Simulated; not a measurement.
# Sr2Fe2Se2OF2: where the electrons are, part 2 of 3

For Sr2Fe2Se2OF2 at its listed geometry, this session asks how the density differs from that of free atoms, which states sit where, where a hole goes, how expansion changes the bonding charge and where an added electron goes.

DFT PBE, scalar-relativistic, plane waves, PAW. Earlier steps stand in the parts before.

## Step 4: Energy-resolved densities and projections

The windows are set from the levels of the base run, in eV from its Fermi level.

Input file input.yaml:

```yaml
crystal:
  lattice:
    - [4.1645798934, 0.0, 0.0]
    - [0.0, -4.1646048098, 0.0]
    - [-2.0822899467, 2.0823024049, -9.4576073572]
  atoms:
    - { symbol: Sr, position: [0.8244615, 0.3244615, 0.648923] }
    - { symbol: Sr, position: [0.1755385, 0.6755385, 0.351077] }
    - { symbol: Fe, position: [0.0, 0.0, 0.0], spin: -3.1 }
    - { symbol: Fe, position: [0.5, 0.5, 0.0], spin: 3.1 }
    - { symbol: Se, position: [0.5975645, 0.0975645, 0.195129] }
    - { symbol: Se, position: [0.4024355, 0.9024355, 0.804871] }
    - { symbol: O, position: [0.0, 0.5, 0.0] }
    - { symbol: F, position: [0.249998, 0.249998, 0.499996] }
    - { symbol: F, position: [0.750002, 0.750002, 0.500004] }
magnetization:
  spin_polarized: true
basis:
  ecutwfc: 420
  fft_grid_basis: typed
kpoints:
  mp_grid: { grid: [6, 6, 6] }
hamiltonian:
  xc: pbe
  pseudopotentials: { kind: paw }
scf:
  occupations: { method: gaussian, width: 0.05 }
  n_extra_bands: 11
output:
  forces: true
  stress: false
  eigenvalues: true
  bader: false
  write_density: false
  volumetric_format: npy
  populations: true
  band_densities:
    - { e_range: [-0.68, -0.07] }
    - { e_range: [0.06, 0.67] }
    - { e_range: [-7.12, -4.73] }
    - { e_range: [-4.73, -2.37] }
    - { e_range: [-13.02, -12.37] }
    - { e_range: [-17.32, -16.92] }
    - { e_range: [-19.17, -18.77] }
  dos:
    e_range: [-30, 8]
    de: 0.02
    method: { smearing: { sigma: 0.03, scheme: gaussian } }
    projected: { site_lists: { F: [F], Fe: [Fe], O: [O], Se: [Se], Sr: [Sr] } }
checkpoint:
  read: start.run
  write: ck
  compress: false
  write_wavefunctions: false
  write_every: 100000
```

On the command line:

```bash
$ dft run input.yaml --threads 2 --pin off --max-ram 4096MiB --backend cpu --events-out ev --progress --plain --runs-dir out
```

The log of the run:

```text
Warning: checkpoint.read: spin seed differs: saved a2ba5bdd62f5…, current 880d7b748cf9…; the loaded state replaces the seed-built initial guess (but the starting_ns of a DFT+U solve that opens without the state's occupation matrices), so the run may converge into the producing seed's basin, or, where the symmetry group that follows from this deck's starting moments and starting_ns does not hold the saved magnetisation, lose that magnetisation at its first build. Where atoms have moved since the state was saved, this difference can also decide whether moments are moved with them. A self-consistent run of this deck without the state starts from its starting moments and, under a DFT+U term, its starting_ns
Warning: RAYON_NUM_THREADS=2 ignored (pool sized by the plan → 2); use --threads N
scf.n_extra_bands = 11 over 52 filled bands (N_el = 104.0): the run solves 63 bands
Engine: dft, aarch64-unknown-linux-gnu
Pseudopotentials: kind: paw
Pseudopotential: Sr, paw, valence charge 10, recommended cutoff 420 eV (normal), Sr.paw
Pseudopotential: Fe, paw, valence charge 16, recommended cutoff 420 eV (normal), Fe.paw
Pseudopotential: Se, paw, valence charge 16, recommended cutoff 420 eV (normal), Se.paw
Pseudopotential: O, paw, valence charge 6, recommended cutoff 420 eV (normal), O.paw
Pseudopotential: F, paw, valence charge 7, recommended cutoff 420 eV (normal), F.paw
Functional definition: PBE
  parameter kappa = 0.804
  parameter beta = 0.06672455060314922
  exchange = pbe_x(kappa = kappa, mu = beta*pi^2/3)
  correlation = pbe_c(beta = beta)
Crystal: 9 atoms, lattice volume = 164.031 Å³
Basis set: ecut = 420 eV, 3203 PW (Γ), exchange–correlation on 60×60×144 points (8 copies of the dense FFT grid, shifted against one another)
Bands: 63, of which v1, the nominal top of the filled ones, is band 52 counted from 1 (51 counted from 0)
Symmetry: 8 space group operations
Space group: Immm (ITA 71), of the structure as read, at distance tolerance 5.5e-5 Å
Magnetic group: BNS 71.533 (UNI 631), of the structure as read, at distance tolerance 5.5e-5 Å
k-points: 46 of 216
Non-local potential: Sr, projectors of the file, l = 0: 3, l = 1: 2, l = 2: 2
Non-local potential: Fe, projectors of the file, l = 0: 3, l = 1: 2, l = 2: 3, l = 3: 1
Non-local potential: Se, projectors of the file, l = 0: 2, l = 1: 2, l = 2: 3, l = 3: 1
Non-local potential: O, projectors of the file, l = 0: 2, l = 1: 2, l = 2: 1
Non-local potential: F, projectors of the file, l = 0: 2, l = 1: 2, l = 2: 1
PAW form: soft (Blöchl's): semilocal exchange-correlation on the pseudo side does not see the compensation charge
PAW one-centre angular grid: Sr, 110 points (default); XC on 64 Gauss nodes
PAW one-centre angular grid: Fe, 590 points (default); XC on 64 Gauss nodes
PAW one-centre angular grid: Se, 590 points (default); XC on 64 Gauss nodes
PAW one-centre angular grid: O, 110 points (default); XC on 64 Gauss nodes
PAW one-centre angular grid: F, 110 points (default); XC on 64 Gauss nodes
Initial density: read from a saved state, or passed on in memory by an earlier SCF of this step, an earlier step, the calling program or the single point that the run made first
Stability of the state it starts from, as read at its close in the collinear treatment: not read negative (Ritz values of 1 − χ₀K, real part plus size of imaginary part, from 0.89 to 0.98, by its mixing steps under the symmetry group of the SCF that read it); its run was given moments
Starting moments: Σ|m| = 6.2 μB on 2 of 9 sites; this step starts from the density that it was given
Initial wavefunctions: pseudopotential atomic-orbital guess
Functional: x = pbe(κ = 0.804, μ = 0.2195149727645171), c = pbe(β = 0.06672455060314922)
iter 1 solved again at ethr=1.02e-6 eV; its pass at ethr=3.10e-3 eV (dr2=1.06e-3 eV) is discarded
SCF iter   1: F=—  HF=-29181.400824 eV  |F-HF|=—  |Δ(HF+E_count)|=         —  Δρ=2.20e-6 (↑2.20e-6 ↓2.10e-6)  dr2=6.97e-8  dr2_m=3.87e-10  M=0.000 μB ∫|m|=7.070 μB  β_m=0.30  ethr=1.02e-6  ⟨swp⟩=3.2  Hψ=40716  notcnv=0
eigensolver tolerance schedule: the retry pair's looser diagonalisation over-reported the residual by 15208.97 of it (diagonalisation noise at an unbounded share of the residual, at the tolerance the schedule requests for it); recorded, not acted on — ethr = c·dr2/N_el stays at c = 1.0e-1
preconditioner: auto → Resta (q_TF=auto, 2.529 Å⁻¹)  ε∞=5.4  [insulator: Δε(μ)=0.154 eV  Ē_g=10.695 eV  σ=0.050 eV  W_gap=0.97  n_scr=50 (ndim 8)  ℏωp=22.5 eV  f_vac=0.013  D(μ)=0.20/eV (n_scr^D=0)  ε∞_Penn≈5.4]
spin=Collinear: Resta preconditioning applied to the charge; magnetization (m = ρ↑ − ρ↓) channel mixes plain (no charge-response kernel on spin).
SCF iter   2: F=—  HF=-29181.400828 eV  |F-HF|=—  |Δ(HF+E_count)|=   4.07e-6  Δρ=1.54e-6 (↑1.54e-6 ↓1.46e-6)  dr2=1.50e-8  dr2_m=1.20e-10  M=-0.000 μB ∫|m|=7.070 μB  β_m=0.31  ethr=6.70e-11  ⟨swp⟩=9.8  Hψ=31178  notcnv=0
SCF iter   3: F=-29181.400828 eV  HF=-29181.400828 eV  |F-HF|=1.13e-9  |Δ(HF+E_count)|=  8.69e-10  Δρ=8.25e-7 (↑8.20e-7 ↓8.25e-7)  dr2=7.90e-9  dr2_m=2.44e-11  M=-0.000 μB ∫|m|=7.070 μB  ethr=1.45e-11  ⟨swp⟩=1.8  Hψ=16453  notcnv=0
SCF 1 converged in 3 iterations: F = -29181.400828 eV  dr2 = 7.90e-9
SCF converged after 3 iterations
Magnetization: -0.0000 μB (52.0000 up, 52.0000 down)
Absolute magnetization: 7.0725 μB (∫|ρ↑−ρ↓|, with the PAW one-centre terms)
Spin contamination: 3.7860 ħ² per cell (⟨S²⟩ above its minimum at these occupations)
Per-site moments (μB) at R_I (Å): [(1.0647585524695352e-7, 1.0369779866223787), (1.0647585518585668e-7, 1.0369779866223787), (-3.1014387496990006, 0.85894974202125), (3.101428562269911, 0.8589446030137501), (1.6160260982632212e-7, 1.1477311164281436), (1.6160260965983306e-7, 1.1477311164281436), (1.7690790450781136e-6, 0.8589446030137501), (-1.105339293907521e-7, 1.0369779866223787), (-1.1053392939700411e-7, 1.0369779866223787)]
Free energy (F): -29181.400828 eV
Harris-Foulkes:  -29181.400828 eV  (|F-HF|=1.13e-9)
Internal energy: -29181.400584 eV  (E = F + TS)
E sigma→0 (E₀):  -29181.400706 eV
Entropy (-TS):   -0.000245 eV (-0.027 meV/atom)
Fermi energy:    9.704343 eV
--- Per-component energies (eV) ---
  E_band       = -1623.621663
  E_kinetic    = 1997.345835
  E_local      = -15308.718215  (includes V_loc(G=0)·N_el)
  E_nonlocal   = -134.368812
  E_hartree    = 6680.184406
  E_xc         = -1019.309791
  E_vxc        = -1115.992590  (∫ρ·V_xc dr)
  E_paw        = -12512.878001  (= ΣΔE_a)
  E_vpaw       = -422.258703  (= ΣTr[D̂ρ^β])
  E_aug_tail   = 0.006698  (compensation charges beyond the density's cutoff)
  E_ewald      = -8883.662705
  E_smearing   = -0.000245  (= −TS)
  E_closure    = 0.000000  (closes the sum)
  Σ components = -29181.400828   (vs F -29181.400828, Δ=0.00e0)
--- Forces (eV/Å), atoms counted from 1 ---
  atom   1  Sr     0.00000000    -0.00000000    -0.06524224
  atom   2  Sr    -0.00000000     0.00000000     0.06524224
  atom   3  Fe     0.00000000     0.00000000     0.00000000
  atom   4  Fe    -0.00000000    -0.00000000     0.00000000
  atom   5  Se    -0.00000000    -0.00000000     0.45612548
  atom   6  Se     0.00000000     0.00000000    -0.45612548
  atom   7  O     -0.00000000     0.00000000     0.00000000
  atom   8  F      0.00000000     0.00000000    -0.00010940
  atom   9  F     -0.00000000    -0.00000000     0.00010940
  max |Σ_I F_I| component: 3.88e-29 eV/Å
--- Band table (eV; the first three rows and the last of 92) ---
  k-point 0 ↑: bands = ["-79.7210", "-75.8883", "-46.6304", "-45.3702", "-45.3005", "-42.2775", "-41.9615", "-41.8355", "-37.5994", "-37.5994", "-37.5990", "-37.5990", "-37.5982", "-37.5981", "-37.5972", "-37.5972", "-37.5951", "-37.5947", "-25.4666", "-25.4290", "-14.4619", "-14.1200", "-9.4386", "-7.4970", "-7.4949", "-7.4555", "-7.3914", "-7.3891", "-7.2992", "-3.2716", "-2.9329", "3.6828", "3.6855", "3.6859", "3.9803", "4.5327", "4.5827", "4.6839", "4.7365", "4.7457", "5.5932", "5.7915", "5.9329", "5.9468", "6.8397", "7.6052", "7.7422", "7.8638", "7.8957", "7.9980", "8.8159", "9.2292", "10.0004", "10.2053", "10.3576", "11.3113", "11.5421", "12.2908", "12.9128", "13.5056", "14.5150", "14.5864", "14.6333"]
  k-point 1 ↑: bands = ["-79.7209", "-75.8883", "-46.6304", "-45.3702", "-45.3005", "-42.2775", "-41.9615", "-41.8355", "-37.5994", "-37.5994", "-37.5990", "-37.5990", "-37.5982", "-37.5981", "-37.5972", "-37.5972", "-37.5951", "-37.5947", "-25.4666", "-25.4290", "-14.4619", "-14.1200", "-9.4388", "-7.4970", "-7.4949", "-7.4520", "-7.3914", "-7.3891", "-7.3025", "-3.2739", "-2.9299", "3.6274", "3.6852", "3.6856", "3.9807", "4.5384", "4.5898", "4.7300", "4.7372", "4.7848", "5.5900", "5.7950", "5.9329", "5.9486", "6.8407", "7.6090", "7.7312", "7.8581", "7.8904", "7.9129", "8.8201", "9.2236", "10.0004", "10.2058", "10.3669", "11.3132", "11.6699", "12.3208", "12.9222", "13.4369", "14.2265", "14.6302", "14.7829"]
  k-point 2 ↑: bands = ["-79.7209", "-75.8883", "-46.6304", "-45.3702", "-45.3005", "-42.2775", "-41.9615", "-41.8355", "-37.5994", "-37.5994", "-37.5990", "-37.5990", "-37.5982", "-37.5981", "-37.5972", "-37.5972", "-37.5951", "-37.5947", "-25.4666", "-25.4290", "-14.4619", "-14.1200", "-9.4392", "-7.4971", "-7.4949", "-7.4445", "-7.3914", "-7.3891", "-7.3096", "-3.2785", "-2.9241", "3.5357", "3.6846", "3.6850", "3.9812", "4.5507", "4.6066", "4.7157", "4.7173", "4.9784", "5.5786", "5.8020", "5.9329", "5.9524", "6.8439", "7.6171", "7.6548", "7.7973", "7.8469", "7.8794", "8.8283", "9.2123", "10.0004", "10.2068", "10.3801", "11.3171", "11.9610", "12.4040", "12.9443", "13.2548", "13.8846", "14.6243", "14.9443"]
  k-point 45 ↓: bands = ["-79.7210", "-75.8883", "-46.6311", "-45.3705", "-45.3004", "-42.2786", "-41.9618", "-41.8354", "-37.5995", "-37.5994", "-37.5991", "-37.5991", "-37.5980", "-37.5979", "-37.5974", "-37.5971", "-37.5949", "-37.5946", "-25.4238", "-25.4238", "-14.3911", "-14.3911", "-9.0922", "-7.5418", "-7.5417", "-7.5160", "-7.5022", "-7.2799", "-7.2798", "-2.9021", "-2.6992", "2.6082", "2.8158", "3.4629", "3.4882", "4.3317", "4.3332", "4.5556", "4.7539", "4.7539", "5.0798", "5.9313", "6.1094", "6.1683", "6.2672", "6.3148", "6.8593", "7.3886", "7.3925", "8.3812", "9.1058", "9.5735", "10.6436", "10.6689", "11.2729", "11.3206", "12.8746", "13.7418", "14.7163", "14.7256", "15.1607", "15.1895", "15.2656"]
--- Löwdin populations: 9 sites ---
  site symbol       q [e]    m [muB]
     0     Sr      8.3281     0.0000
     1     Sr      8.3281     0.0000
     2     Fe     15.0648    -3.3419
     3     Fe     15.0648     3.3419
     4     Se     16.9860    -0.0000
     5     Se     16.9860    -0.0000
     6      O      6.9652     0.0000
     7      F      7.7772    -0.0000
     8      F      7.7772    -0.0000
  spilling = 0.006947 (of n_electrons = 104.000000)
--- Band densities, each state counted as filled ---
  window                                       electrons  max residual (eV)  cut levels
  e_range: [-0.68, -0.07]            1.166667 + 1.166667             2.1e-6           0
  e_range: [0.06, 0.67]              1.208333 + 1.208333             1.9e-4           0
  e_range: [-7.12, -4.73]            8.893519 + 8.893519             2.9e-6           0
  e_range: [-4.73, -2.37]            6.699074 + 6.699074             2.2e-6           0
  e_range: [-13.02, -12.37]          2.000000 + 2.000000             3.5e-6           0
  e_range: [-17.32, -16.92]          6.000000 + 6.000000             2.4e-6           0
  e_range: [-19.17, -18.77]          1.000000 + 1.000000             2.8e-6           0
```

It took 69 s on 2 threads of Arm Neoverse N1, shared host; peak memory 0.93 GiB.

```tsv
window (eV from the valence-band maximum)	what it holds	electrons a cell	main Löwdin character
−19.09 to −18.69 eV	a separate group of bands (semicore or deep states)	2.00	O 2s (90 %)
−17.24 to −16.84 eV	a separate group of bands (semicore or deep states)	12.00	Sr 4p (over 95 %)
−12.9 to −12.3 eV	a separate group of bands (semicore or deep states)	4.00	Se 4s (90 %)
−7.0 to −4.7 eV	the lower third of the upper valence band	17.79	F 2p (65 %) and O 2p (20 %)
−4.7 to −2.3 eV	the middle third of the upper valence band	13.40	Fe 3d (45 %) and Se 4p (40 %)
−0.6 to 0.0 eV	the top of the valence band	2.33	Fe 3d (85 %) and Se 4p (10 %)
+0.1 to +0.8 eV	the bottom of the conduction band	2.42	Fe 3d (90 %)
```

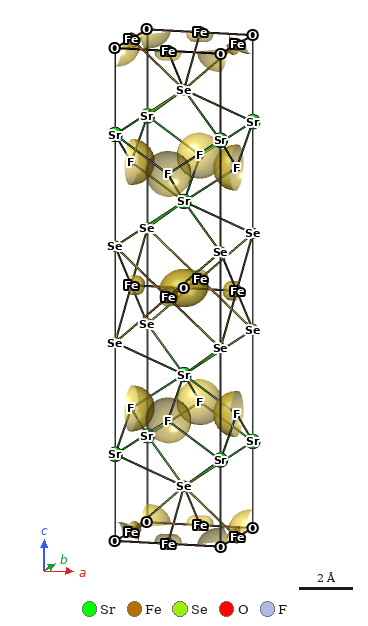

Density of the Kohn–Sham states from −7.0 to −4.7 eV about the valence-band maximum (the lower third of the upper valence band), scaled to one electron a cell: yellow surface at 0.02 1/Å³, in the conventional cell seen slightly off an axis.

What is the character of these states?

Projected on a minimal set of atomic orbitals (Löwdin), they are F 2p (65 %) and O 2p (20 %). In space (atomic cells sized by Bader volumes) the density divides as F about 60 %, O about 20 %, Fe about 10 %, Se little and Sr little. Up and down spins contribute equally overall. The states are tightly held on the atoms.

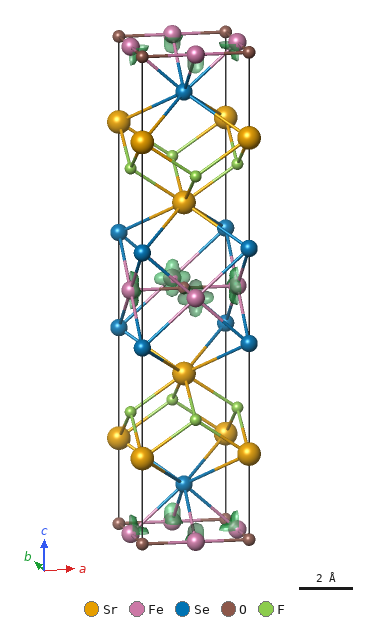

Density of the Kohn–Sham states from −0.6 to 0.0 eV about the valence-band maximum (the top of the valence band), scaled to one electron a cell: green surface at 0.2 1/Å³, in the conventional cell seen slightly off an axis.

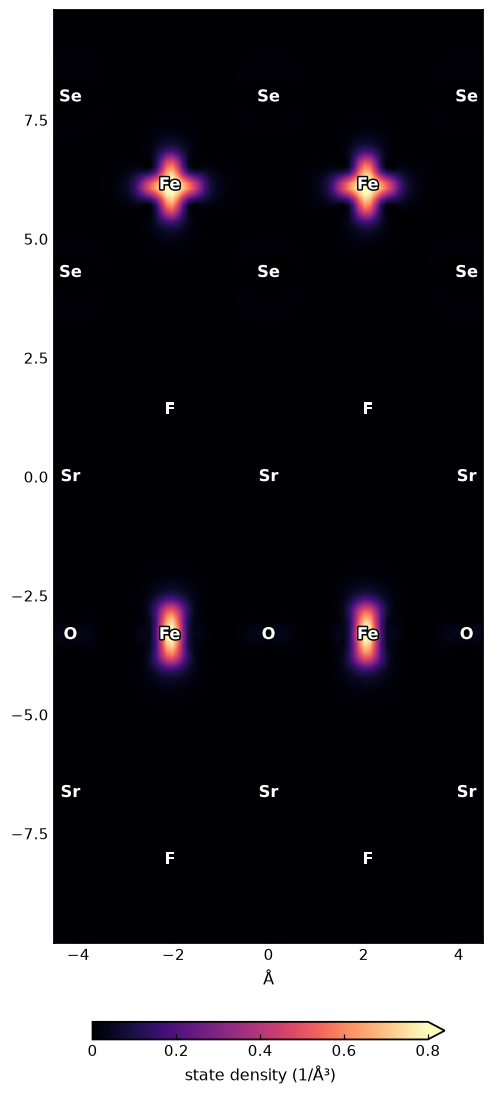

Also shown: a map on the (010) plane of the conventional cell.

Describe these states.

Projected on a minimal set of atomic orbitals (Löwdin), they are Fe 3d (85 %) and Se 4p (10 %). In space (atomic cells sized by Bader volumes) the density divides as Fe about 80 %, Se about 15 %, O little, Sr little and F little. It nearly vanishes midway along Fe–O contacts. It nearly vanishes midway along F–Sr contacts. Up and down spins contribute equally overall. The states are tightly held on the atoms.

## Step 5: Removing 0.25 electron a cell

A uniform background keeps the cell neutral, and the atoms stay fixed.

Input file input.yaml:

```yaml
crystal:
  lattice:
    - [4.1645798934, 0.0, 0.0]
    - [0.0, -4.1646048098, 0.0]
    - [-2.0822899467, 2.0823024049, -9.4576073572]
  atoms:
    - { symbol: Sr, position: [0.8244615, 0.3244615, 0.648923] }
    - { symbol: Sr, position: [0.1755385, 0.6755385, 0.351077] }
    - { symbol: Fe, position: [0.0, 0.0, 0.0], spin: -3.1 }
    - { symbol: Fe, position: [0.5, 0.5, 0.0], spin: 3.1 }
    - { symbol: Se, position: [0.5975645, 0.0975645, 0.195129] }
    - { symbol: Se, position: [0.4024355, 0.9024355, 0.804871] }
    - { symbol: O, position: [0.0, 0.5, 0.0] }
    - { symbol: F, position: [0.249998, 0.249998, 0.499996] }
    - { symbol: F, position: [0.750002, 0.750002, 0.500004] }
magnetization:
  spin_polarized: true
total_charge: 0.25
basis:
  ecutwfc: 420
  fft_grid_basis: typed
kpoints:
  mp_grid: { grid: [6, 6, 6] }
hamiltonian:
  xc: pbe
  pseudopotentials: { kind: paw }
scf:
  occupations: { method: gaussian, width: 0.05 }
output:
  forces: true
  stress: true
  eigenvalues: true
  bader: true
  write_density: true
  volumetric_format: npy
  populations: true
```

On the command line:

```bash
$ dft run input.yaml --threads 2 --pin off --max-ram 4096MiB --backend cpu --events-out ev --progress --plain --runs-dir out
```

The log of the run, cut to the lines that bear on the results:

```text
Warning: RAYON_NUM_THREADS=2 ignored (pool sized by the plan → 2); use --threads N
[...]
Pseudopotentials: kind: paw
Pseudopotential: Sr, paw, valence charge 10, recommended cutoff 420 eV (normal), Sr.paw
Pseudopotential: Fe, paw, valence charge 16, recommended cutoff 420 eV (normal), Fe.paw
Pseudopotential: Se, paw, valence charge 16, recommended cutoff 420 eV (normal), Se.paw
Pseudopotential: O, paw, valence charge 6, recommended cutoff 420 eV (normal), O.paw
[...]
--- Bader charges: 9 sites ---
  site symbol  charge [e]  shift [e]    m [muB]
     0     Sr      1.6169     0.0001     0.0000
     1     Sr      1.6169     0.0001     0.0000
     2     Fe      1.0639     0.0007    -3.4355
     3     Fe      1.0639     0.0007     3.4355
     4     Se     -1.0795     0.0003     0.0000
     5     Se     -1.0795     0.0003     0.0000
     6      O     -1.2561     0.0010     0.0000
     7      F     -0.8483     0.0001     0.0000
     8      F     -0.8483     0.0001     0.0000
  estimated error of the sums over rays = 3.7e-4 e
```

It took 3.2 min on 2 threads of Arm Neoverse N1, shared host; peak memory 0.96 GiB.

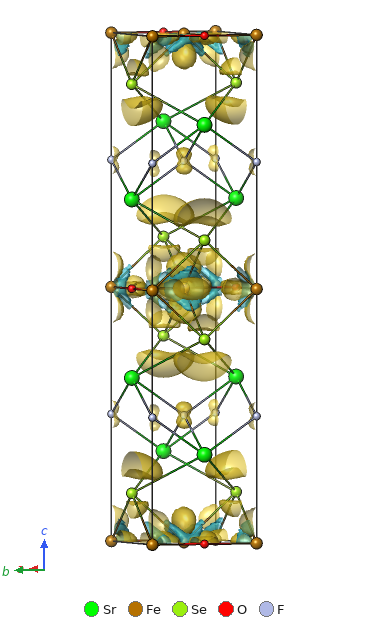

Where the hole sits when 0.25 electron is taken from the 9-atom cell (uniform compensating background, atoms fixed); the change of density for each carrier, counted positive where the carrier is: yellow surfaces at +0.015 and cyan ones at −0.015 1/Å³, in the conventional cell of the magnetic structure seen at an oblique angle.

Where does the doped charge go?

- In space (atomic cells sized by Bader volumes, not orbital character) the change of density that the hole brings, screening included, divides as Se about 45 %, Fe about 25 %, Sr about 15 %, F about 10 % and O little; this need not match the band edge's orbital character.
- Outside the cores it is densest at the edge of the Fe core regions.
- Screening moves a further 0.2 e the other way for each carrier.

[end of part 2 of 3]
